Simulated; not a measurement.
## La2O3 (P-3m1): Ge_O, q = −1

How does the lattice of La2O3 (P-3m1) respond to Ge_O at charge −1, and which states lie at the filling edge? The model is a cell of 40 host atoms with 1 O taken out and 1 Ge put in.

Main program and level: unnamed code; plane-wave PAW DFT, PBEsol; relaxation and single points of a defect supercell at fixed charge in a uniform background.

### Step 1. Starting point

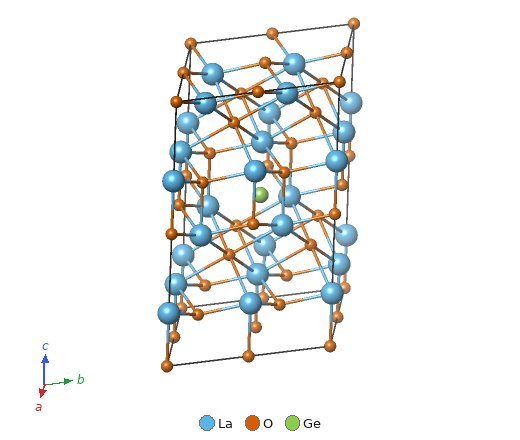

Start, viewed slightly off an axis; lanthanum blue, oxygen orange, germanium green. Bonds to atoms that aren't drawn are left out. Some periodic images of atoms are drawn too.

The cell holds 40 atoms: 16 La, 23 O and 1 Ge. Its edges and angles: a = 7.812 Å, b = 7.812 Å, c = 12.083 Å, α = 90.0°, β = 90.0°, γ = 120.0°. It derives from La2O3 (space group P-3m1). Nearest the centre at fractional (0.333, 0.667, 0.677): Ge18 at 0.00 Å, La37 at 2.35 Å, La7 at 2.35 Å, La17 at 2.35 Å, La16 at 2.42 Å, O39 at 2.86 Å, O9 at 2.86 Å, O19 at 2.86 Å. The cell carries charge −1.

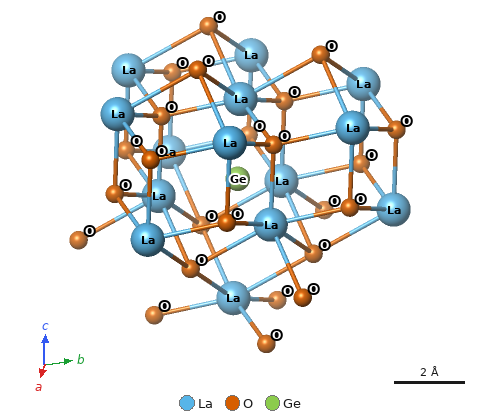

The atoms within 5 Å of the centre.

The host's dielectric constants go in as inputs: (4.91, 4.91, 4.84) for the electrons alone, (26.37, 26.37, 27.12) with the ions, computed on the host (DFPT, PBEsol).

The cell's shortest repeat is 7.8 Å.

Spin is on, and the cell's moment is fixed at 1 μB.

### Step 2. Geometry, PBEsol

Random displacements of about 0.05 Å break the site symmetry at the start, so that the relaxation can reach a distorted minimum if there is one. Forces are taken at one point at (¼, ¼, ¼). The cell holds 1 electron more than the neutral one, with a uniform background that keeps it neutral on the whole. The electron count is odd, so at least one spin is unpaired; this run locks the moment at 1 μB.

File qm1_M1.relax/input.yaml:

```yaml
crystal:
  lattice:
    - [7.81171717, -6.0e-08, 0.0]
    - [-3.90585854, 6.76514555, 0.0]
    - [0.0, 0.0, 12.08268204]
  atoms:
    - { symbol: La, position: [0.33333333, 0.16666667, 0.37730121] }
    - { symbol: La, position: [0.16666667, 0.33333333, 0.12269879] }
    - { symbol: O, position: [0.33333333, 0.16666667, 0.17701434] }
    - { symbol: O, position: [0.16666667, 0.33333333, 0.32298566] }
    - { symbol: O, position: [0.0, 0.0, 0.0] }
    - { symbol: La, position: [0.33333333, 0.16666667, 0.87730121] }
    - { symbol: La, position: [0.16666667, 0.33333333, 0.62269879] }
    - { symbol: O, position: [0.33333333, 0.16666667, 0.67701434] }
    - { symbol: O, position: [0.16666667, 0.33333333, 0.82298566] }
    - { symbol: O, position: [0.0, 0.0, 0.5] }
    - { symbol: La, position: [0.33333333, 0.66666667, 0.37730121] }
    - { symbol: La, position: [0.16666667, 0.83333333, 0.12269879] }
    - { symbol: O, position: [0.33333333, 0.66666667, 0.17701434] }
    - { symbol: O, position: [0.16666667, 0.83333333, 0.32298566] }
    - { symbol: O, position: [0.0, 0.5, 0.0] }
    - { symbol: La, position: [0.33333333, 0.66666667, 0.87730121] }
    - { symbol: La, position: [0.16666667, 0.83333333, 0.62269879] }
    - { symbol: Ge, position: [0.33333333, 0.66666667, 0.67701434] }
    - { symbol: O, position: [0.16666667, 0.83333333, 0.82298566] }
    - { symbol: O, position: [0.0, 0.5, 0.5] }
    - { symbol: La, position: [0.83333333, 0.16666667, 0.37730121] }
    - { symbol: La, position: [0.66666667, 0.33333333, 0.12269879] }
    - { symbol: O, position: [0.83333333, 0.16666667, 0.17701434] }
    - { symbol: O, position: [0.66666667, 0.33333333, 0.32298566] }
    - { symbol: O, position: [0.5, 0.0, 0.0] }
    - { symbol: La, position: [0.83333333, 0.16666667, 0.87730121] }
    - { symbol: La, position: [0.66666667, 0.33333333, 0.62269879] }
    - { symbol: O, position: [0.83333333, 0.16666667, 0.67701434] }
    - { symbol: O, position: [0.66666667, 0.33333333, 0.82298566] }
    - { symbol: O, position: [0.5, 0.0, 0.5] }
    - { symbol: La, position: [0.83333333, 0.66666667, 0.37730121] }
    - { symbol: La, position: [0.66666667, 0.83333333, 0.12269879] }
    - { symbol: O, position: [0.83333333, 0.66666667, 0.17701434] }
    - { symbol: O, position: [0.66666667, 0.83333333, 0.32298566] }
    - { symbol: O, position: [0.5, 0.5, 0.0] }
    - { symbol: La, position: [0.83333333, 0.66666667, 0.87730121] }
    - { symbol: La, position: [0.66666667, 0.83333333, 0.62269879] }
    - { symbol: O, position: [0.83333333, 0.66666667, 0.67701434] }
    - { symbol: O, position: [0.66666667, 0.83333333, 0.82298566] }
    - { symbol: O, position: [0.5, 0.5, 0.5] }
  host:
    repeats: [2, 2, 2]
    atoms:
      - { symbol: La, position: [0.66666667, 0.33333333, 0.75460243] }
      - { symbol: La, position: [0.33333333, 0.66666667, 0.24539757] }
      - { symbol: O, position: [0.66666667, 0.33333333, 0.35402868] }
      - { symbol: O, position: [0.33333333, 0.66666667, 0.64597132] }
      - { symbol: O, position: [0.0, 0.0, 0.0] }
total_charge: -1
basis:
  ecutwfc: 420
  xc_grid: 2
hamiltonian:
  xc: pbesol
kpoints:
  mp_grid: { grid: [1, 1, 1], shift: [0.25, 0.25, 0.25] }
magnetization:
  spin_polarized: true
  initial_magnetization: 1
  spin_locking: { lock_magnetization: hard }
scf:
  occupations: { method: fixed }
  max_iter: 80
output:
  forces: true
  charged_corrections:
    epsilon: [4.91, 4.91, 4.84]
    static_epsilon: [26.37, 26.37, 27.12]
    defect_position: [0.333333, 0.666667, 0.677055]
relax:
  f_tol: 0.01
  max_steps: 80
  random_displacement: { amplitude: 0.05, seed: 5626 }
checkpoint:
  write: "../qm1_M1.relax.run"
  compress: false
  write_wavefunctions: true
  write_every: 100000
```

Command:

```bash
$ dft run input.yaml --threads 2 --pin off --max-ram 3768MiB --backend cpu --events-out ev --progress --plain --runs-dir out
```

Numbers of over 12 decimals in the logs are rounded to 6 here.

The log of the run:

```text
[... repeated set-up lines and file paths are left out, and long positions are rounded to six places ...]
Engine: dft, aarch64-unknown-linux-gnu
Pseudopotentials: kind: paw
Pseudopotential: La, paw, valence charge 11, recommended cutoff 420 eV (normal), La.paw
Pseudopotential: O, paw, valence charge 6, recommended cutoff 420 eV (normal), O.paw
Pseudopotential: Ge, paw, valence charge 14, recommended cutoff 420 eV (normal), Ge.paw
Functional definition: PBEsol
  exchange = pbesol_x
  correlation = pbesol_c
Crystal: 40 atoms, lattice volume = 638.538 Å³
Basis set: ecut = 420 eV, 12383 PW (Γ), exchange–correlation on 108×108×162 points (8 copies of the dense FFT grid, shifted against one another)
Bands: 205, of which v1, the nominal top of the filled ones, is band 165 counted from 1 (164 counted from 0)
Symmetry: 1 space group operations
k-points: 1
Non-local potential: La, projectors of the file, l = 0: 3, l = 1: 2, l = 2: 2, l = 3: 3
Non-local potential: O, projectors of the file, l = 0: 2, l = 1: 2, l = 2: 1
Non-local potential: Ge, projectors of the file, l = 0: 2, l = 1: 2, l = 2: 3, l = 3: 1
PAW form: soft (Blöchl's): semilocal exchange-correlation on the pseudo side does not see the compensation charge
PAW frozen core: La, regenerated for the run's functional, and the local potential with it (the file was generated under x = pbe(κ = 0.804, μ = 0.219515), c = pbe(β = 0.066725))
PAW frozen core: O, regenerated for the run's functional, and the local potential with it (the file was generated under x = pbe(κ = 0.804, μ = 0.219515), c = pbe(β = 0.066725))
PAW frozen core: Ge, regenerated for the run's functional, and the local potential with it (the file was generated under x = pbe(κ = 0.804, μ = 0.219515), c = pbe(β = 0.066725))
PAW one-centre angular grid: La, 590 points (default); XC on 64 Gauss nodes
PAW one-centre angular grid: O, 110 points (default); XC on 64 Gauss nodes
PAW one-centre angular grid: Ge, 590 points (default); XC on 64 Gauss nodes
Initial density: superposition of atomic densities (chi_scale 0.1, normalization cell, long waves kept (reshape's long-wave potential 0.64 eV rms))
Starting moments: Σ|m| = 1 μB on 40 of 40 sites
Initial wavefunctions: pseudopotential atomic-orbital guess
Functional: x = pbesol(κ = 0.804, μ = 0.123457), c = pbesol(β = 0.046)
SCF iter   1: F=—  HF=-115806.220252 eV  |F-HF|=—  |Δ(HF+E_count)|=         —  Δρ=5.18e-2 (↑5.01e-2 ↓5.18e-2)  dr2=1.30e2  dr2_m=7.31e-2  M=1.000 μB ∫|m|=1.069 μB  β_m=0.30  ethr=3.10e-3  ⟨swp⟩=4.0  Hψ=1350  notcnv=0  defer=74
preconditioner: auto → Resta (q_TF=auto, 2.443 Å⁻¹)  ε∞=6.4  [insulator: Δε(μ)=0.044 eV  Ē_g=10.715 eV  n_scr=146 (ndim 8)  ℏωp=24.9 eV  f_vac=0.000  ε∞_Penn≈6.4]
spin=Collinear: Resta preconditioning applied to the charge; magnetization (m = ρ↑ − ρ↓) channel mixes plain (no charge-response kernel on spin).
SCF iter   2: F=—  HF=-115790.316207 eV  |F-HF|=—  |Δ(HF+E_count)|=    1.59e1  Δρ=1.62e-2 (↑1.62e-2 ↓1.57e-2)  dr2=1.79e1  dr2_m=5.86e-2  M=1.000 μB ∫|m|=1.115 μB  β_m=0.34  ethr=3.10e-3  ⟨swp⟩=5.0  Hψ=760  notcnv=0  defer=70
SCF iter   3: F=—  HF=-115788.305718 eV  |F-HF|=—  |Δ(HF+E_count)|=    2.01e0  Δρ=1.08e-2 (↑1.08e-2 ↓1.01e-2)  dr2=6.89e0  dr2_m=3.37e-2  M=1.000 μB ∫|m|=1.097 μB  β_m=0.54  ethr=3.10e-3  ⟨swp⟩=6.0  Hψ=637  notcnv=0  defer=74
SCF iter   4: F=—  HF=-115787.239896 eV  |F-HF|=—  |Δ(HF+E_count)|=    1.07e0  Δρ=5.38e-3 (↑5.38e-3 ↓5.16e-3)  dr2=7.13e-1  dr2_m=1.23e-3  M=1.000 μB ∫|m|=1.073 μB  β_m=0.52  ethr=2.09e-3  ⟨swp⟩=7.0  Hψ=693  notcnv=0  defer=77
SCF iter   5: F=—  HF=-115787.158167 eV  |F-HF|=—  |Δ(HF+E_count)|=   8.17e-2  Δρ=2.05e-3 (↑1.99e-3 ↓2.05e-3)  dr2=1.51e-1  dr2_m=7.98e-4  M=1.000 μB ∫|m|=1.066 μB  β_m=0.68  ethr=2.17e-4  ⟨swp⟩=4.5  Hψ=697  notcnv=0  defer=77
SCF iter   6: F=—  HF=-115787.175762 eV  |F-HF|=—  |Δ(HF+E_count)|=   1.76e-2  Δρ=9.80e-4 (↑9.33e-4 ↓9.80e-4)  dr2=2.94e-2  dr2_m=1.16e-4  M=1.000 μB ∫|m|=1.059 μB  β_m=0.67  ethr=4.59e-5  ⟨swp⟩=4.0  Hψ=648  notcnv=0  defer=77
SCF iter   7: F=—  HF=-115787.179234 eV  |F-HF|=—  |Δ(HF+E_count)|=   3.47e-3  Δρ=5.17e-4 (↑4.52e-4 ↓5.17e-4)  dr2=6.75e-3  dr2_m=4.17e-5  M=1.000 μB ∫|m|=1.057 μB  β_m=0.65  ethr=8.93e-6  ⟨swp⟩=4.5  Hψ=657  notcnv=0  defer=77
SCF iter   8: F=—  HF=-115787.180310 eV  |F-HF|=—  |Δ(HF+E_count)|=   1.08e-3  Δρ=1.78e-4 (↑1.75e-4 ↓1.78e-4)  dr2=9.83e-4  dr2_m=1.10e-5  M=1.000 μB ∫|m|=1.056 μB  β_m=0.78  ethr=2.05e-6  ⟨swp⟩=2.0  Hψ=615  notcnv=0  defer=77
SCF iter   9: F=—  HF=-115787.181778 eV  |F-HF|=—  |Δ(HF+E_count)|=   1.47e-3  Δρ=9.31e-5 (↑9.15e-5 ↓9.31e-5)  dr2=2.32e-4  dr2_m=7.79e-7  M=1.000 μB ∫|m|=1.056 μB  β_m=0.76  ethr=2.99e-7  ⟨swp⟩=2.5  Hψ=724  notcnv=0  defer=77
SCF iter  10: F=—  HF=-115787.181835 eV  |F-HF|=—  |Δ(HF+E_count)|=   5.70e-5  Δρ=3.73e-5 (↑3.57e-5 ↓3.73e-5)  dr2=3.26e-5  dr2_m=9.69e-8  M=1.000 μB ∫|m|=1.056 μB  β_m=0.73  ethr=7.05e-8  ⟨swp⟩=2.0  Hψ=637  notcnv=0  defer=77
SCF iter  11: F=—  HF=-115787.181837 eV  |F-HF|=—  |Δ(HF+E_count)|=   1.76e-6  Δρ=1.97e-5 (↑1.87e-5 ↓1.97e-5)  dr2=8.75e-6  dr2_m=5.06e-8  M=1.000 μB ∫|m|=1.056 μB  β_m=0.71  ethr=9.90e-9  ⟨swp⟩=3.0  Hψ=646  notcnv=0  defer=77
SCF iter  12: F=-115787.181837 eV  HF=-115787.181838 eV  |F-HF|=6.01e-8  |Δ(HF+E_count)|=   3.15e-7  Δρ=4.44e-6 (↑4.21e-6 ↓4.44e-6)  dr2=6.42e-7  dr2_m=6.44e-9  M=1.000 μB ∫|m|=1.056 μB  ethr=7.60e-10  ⟨swp⟩=4.0  Hψ=1373  notcnv=0
SCF 1 converged in 12 iterations: F = -115787.181837 eV  dr2 = 6.42e-7
  greatest PAW one-centre occupation: 0.999 electrons in one spin orbital (limit 2), on the Ge atom at site 17 (counted from 0), in its partial waves of l = 2
relax step   1: F+E_penalty+E_count = -115787.18183747 eV  Δ(F+E_penalty+E_count) = +0.000e0 eV  max|allowed force component| = 5.845e0 eV/Å  Δτ_max = 0.0000 Å  (12 SCF iters, dr2 threshold 2.50e-6 eV, accepted)
[... the SCF cycles and remarks between the steps are left out from here to the last step ...]
relax step   2: F+E_penalty+E_count = -115789.86126404 eV  Δ(F+E_penalty+E_count) = -2.679e0 eV  max|allowed force component| = 9.170e-1 eV/Å  Δτ_max = 0.1950 Å  (8 SCF iters, dr2 threshold 1.00e-4 eV, accepted)
relax step   3: F+E_penalty+E_count = -115790.45488495 eV  Δ(F+E_penalty+E_count) = -5.936e-1 eV  max|allowed force component| = 7.955e-1 eV/Å  Δτ_max = 0.2000 Å  (7 SCF iters, dr2 threshold 5.26e-5 eV, accepted)
relax step   4: F+E_penalty+E_count = -115790.64066608 eV  Δ(F+E_penalty+E_count) = -1.858e-1 eV  max|allowed force component| = 3.702e-1 eV/Å  Δτ_max = 0.1489 Å  (8 SCF iters, dr2 threshold 3.96e-5 eV, accepted)
[...]
NSCF: frozen V_eff on 1 k-points
the band table was solved once a step of the walk had ended and its energy, with any forces and stress, was formed, with the checks that follow a solve (2318 applications of the Hamiltonian). They found nothing against the state; [...]
SCF converged after 7 iterations
Stability checked in part: among states of this total moment the steps that led to this state did not find it unstable. No probe was made; neither looks for a lower state of another moment (fixed_total_moment; see scf.lower_state_search)
Magnetization: 1.0000 μB (165.0000 up, 164.0000 down)
Absolute magnetization: 1.1011 μB (∫|ρ↑−ρ↓|, with the PAW one-centre terms)
Spin contamination: 0.0038 ħ² per cell (⟨S²⟩ above its minimum at these occupations)
Per-site moments (μB) at R_I (Å): [(0.00338614, 0.970382), (0.000147653, 0.953796), (0.000112866, 0.961330), [... 37 left out ...]
Free energy (F): -115790.961134 eV
Harris-Foulkes:  -115790.961134 eV  (|F-HF|=5.03e-9)
Internal energy: -115790.961134 eV  (E = F + TS)
E sigma→0 (E₀):  -115790.961134 eV
Fermi energy:    12.134087 (↑ 12.134087, ↓ 11.926242) eV
--- Per-component energies (eV) ---
  E_band       = -5.261229
  E_kinetic    = 7281.214497
  E_local      = -14028.045175  (includes V_loc(G=0)·N_el)
  E_nonlocal   = 3102.616647
  E_hartree    = 5227.208272
  E_xc         = -4011.527966
  E_vxc        = -4632.807863  (∫ρ·V_xc dr)
  E_paw        = -90751.241011  (= ΣΔE_a)
  E_vpaw       = -2182.710581  (= ΣTr[D̂ρ^β])
  E_aug_tail   = 0.055864  (compensation charges beyond the density's cutoff)
  E_ewald      = -22615.683970
  E_core_change = 4.441709  (= ΣΔE_core)
  E_smearing   = -0.000000  (= −TS)
  E_closure    = -0.000000  (closes the sum)
  E_deformation_potential = -21.457003  (in the stress; not in F)
  Σ components = -115790.961134   (vs F -115790.961134, Δ=0.00e0)
--- Forces (eV/Å), atoms counted from 1 ---
  atom   1  La     0.00202884     0.00093958     0.00229926
  atom   2  La    -0.00080836    -0.00230113    -0.00016012
  atom   3  O     -0.00016038     0.00040678    -0.00070443
  atom   4  O     -0.00093119     0.00122507     0.00131506
  atom   5  O     -0.00319097     0.00317447     0.00373053
  atom   6  La    -0.00315533    -0.00043385    -0.00182959
  atom   7  La    -0.00019784     0.00044669     0.00455391
  atom   8  O     -0.00372587    -0.00314115    -0.00029645
  atom   9  O     -0.00185954     0.00276974    -0.00076812
  atom  10  O      0.00052086    -0.00210221    -0.00115468
  atom  11  La     0.00335729     0.00408816     0.00082844
  atom  12  La    -0.00113415    -0.00030575     0.00220817
  atom  13  O     -0.00057371     0.00203756    -0.00596423
  atom  14  O      0.00207886    -0.00139317    -0.00257331
  atom  15  O      0.00058130    -0.00396183     0.00219388
  atom  16  La    -0.00185569    -0.00433736    -0.00487717
  atom  17  La     0.00322537     0.00319942     0.00302372
  atom  18  Ge     0.00201687     0.00471524     0.00162349
  atom  19  O      0.00124992     0.00115499     0.00424449
  atom  20  O     -0.00126049     0.00017964    -0.00022145
  atom  21  La     0.00499675    -0.00706731    -0.00137745
  atom  22  La    -0.00012164    -0.00093781    -0.00477891
  atom  23  O      0.00016826    -0.00022341     0.00804150
  atom  24  O     -0.00443896    -0.00009235     0.00066001
  atom  25  O      0.00444712     0.00220974     0.00168791
  atom  26  La     0.00219862    -0.00095360     0.00036715
  atom  27  La     0.00376681    -0.00649081     0.00146417
  atom  28  O     -0.00214187    -0.00177431    -0.00535736
  atom  29  O     -0.00138282     0.00046238    -0.00601449
  atom  30  O     -0.00419798     0.00294528    -0.00300073
  atom  31  La    -0.00344679     0.00363413     0.00122932
  atom  32  La    -0.00057940     0.00015841     0.00027424
  atom  33  O      0.00212717     0.00042671     0.00002916
  atom  34  O     -0.00065567    -0.00068750     0.00095421
  atom  35  O      0.00153534     0.00073326    -0.00176721
  atom  36  La    -0.00270003    -0.00099772     0.00126580
  atom  37  La    -0.00432076     0.00244862     0.00338247
  atom  38  O      0.00483202     0.00071020     0.00144213
  atom  39  O      0.00198902     0.00188768    -0.00245163
  atom  40  O      0.00173970    -0.00274088    -0.00351666
  max |Σ_I F_I| component: 2.06e-5 eV/Å
--- Charged-cell corrections in eV (Makov–Payne, q = -1.000 e, ε = [26.370, 26.370, 27.120]) ---
  F (periodic)     = -115790.961134  (uncorrected; the corrections below are reported, never added to it)
  E_corr1          = +0.081646  (monopole, q²α_M/2ε̄L, of the cell on which ε is isotropic)
  F Makov-Payne    = -115790.879488  (F + E_corr1; no measured alignment; for a localised charge, not one spread in a band: unchecked)
  no potential alignment in this run, which stands beside a crystal: run the host's input off dft write-host-input, and read the two finished runs by dft place-levels (neither reads a slab, a wire or a sheet, whose cell leaves a vacuum)
--- Band table (eV) ---
  k-point 0 ↑: bands = ["-19.5944", "-19.4754", "-19.4522", "-19.3983", [... 197 left out ...] "15.4990", "15.5081", "15.5156", "15.5235"]
  k-point 0 ↓: bands = ["-19.5692", "-19.4645", "-19.4353", "-19.3881", [... 197 left out ...] "15.5066", "15.5169", "15.5240", "15.5303"]
--- Relaxed structure (27 steps of the walk, 23 accepted, 0 SCFs on fresh bases) ---
  F+E_penalty+E_count = -115790.96113383 eV   max|allowed force component| = 8.041e-3 eV/Å
  atoms:
    - { symbol: La, position: [0.336538, 0.169652, 0.374261] }
    - { symbol: La, position: [0.164601, 0.336664, 0.123571] }
    - { symbol: O, position: [0.329640, 0.166536, 0.172241] }
    - { symbol: O, position: [0.158262, 0.336959, 0.322734] }
    - { symbol: O, position: [0.007174, -0.007828, 0.001565] }
    - { symbol: La, position: [0.325649, 0.152541, 0.882449] }
    - { symbol: La, position: [0.113477, 0.263367, 0.637487] }
    - { symbol: O, position: [0.323592, 0.149309, 0.684339] }
    - { symbol: O, position: [0.149785, 0.318242, 0.833102] }
    - { symbol: O, position: [0.005173, -0.005498, 0.495156] }
    - { symbol: La, position: [0.335860, 0.663845, 0.380062] }
    - { symbol: La, position: [0.166689, 0.832877, 0.124274] }
    - { symbol: O, position: [0.334602, 0.664887, 0.176809] }
    - { symbol: O, position: [0.167890, 0.831864, 0.323143] }
    - { symbol: O, position: [0.006477, 0.508707, 0.001347] }
    - { symbol: La, position: [0.342755, 0.656801, 0.882438] }
    - { symbol: La, position: [0.165211, 0.833683, 0.618034] }
    - { symbol: Ge, position: [0.372631, 0.626350, 0.631311] }
    - { symbol: O, position: [0.177430, 0.822119, 0.821361] }
    - { symbol: O, position: [-0.053056, 0.485024, 0.491306] }
    - { symbol: La, position: [0.822072, 0.177645, 0.373795] }
    - { symbol: La, position: [0.659446, 0.340373, 0.116835] }
    - { symbol: O, position: [0.830189, 0.169499, 0.166948] }
    - { symbol: O, position: [0.662221, 0.337596, 0.306119] }
    - { symbol: O, position: [0.490471, -0.007171, 0.001328] }
    - { symbol: La, position: [0.824686, 0.174868, 0.892400] }
    - { symbol: La, position: [0.650459, 0.349248, 0.624028] }
    - { symbol: O, position: [0.811180, 0.188428, 0.696536] }
    - { symbol: O, position: [0.656065, 0.343764, 0.841554] }
    - { symbol: O, position: [0.515025, 0.052388, 0.491152] }
    - { symbol: La, position: [0.830137, 0.663238, 0.374215] }
    - { symbol: La, position: [0.662906, 0.834989, 0.123583] }
    - { symbol: O, position: [0.833010, 0.670014, 0.172260] }
    - { symbol: O, position: [0.662676, 0.841606, 0.322727] }
    - { symbol: O, position: [0.492788, 0.507375, 0.006240] }
    - { symbol: La, position: [0.846897, 0.674200, 0.882400] }
    - { symbol: La, position: [0.735488, 0.885993, 0.637205] }
    - { symbol: O, position: [0.849856, 0.676157, 0.684328] }
    - { symbol: O, position: [0.681099, 0.849867, 0.832877] }
    - { symbol: O, position: [0.516238, 0.483738, 0.480840] }
```

Wall time 12 min (2 threads of Arm Neoverse V2, shared host); peak memory 1.7 GiB.

(Continued in part 2 of 2.)

[Logs are printed without paths, hosts, clocks, repeated set-up lines and the standing remarks that a program may print on its own settings, such as how far it seeks lower states.]

[Hosts, paths, dates, database ids (printed as entryN), source tags and the programs' standing remarks are cut or masked in the printed files.]

[A defect's name tells the site on which it was built; relaxed atoms can leave that site.]

[For some hosts the program warned that the k-mesh of the response run may be too coarse for force constants and the static dielectric constant; such warnings are not shown here.]
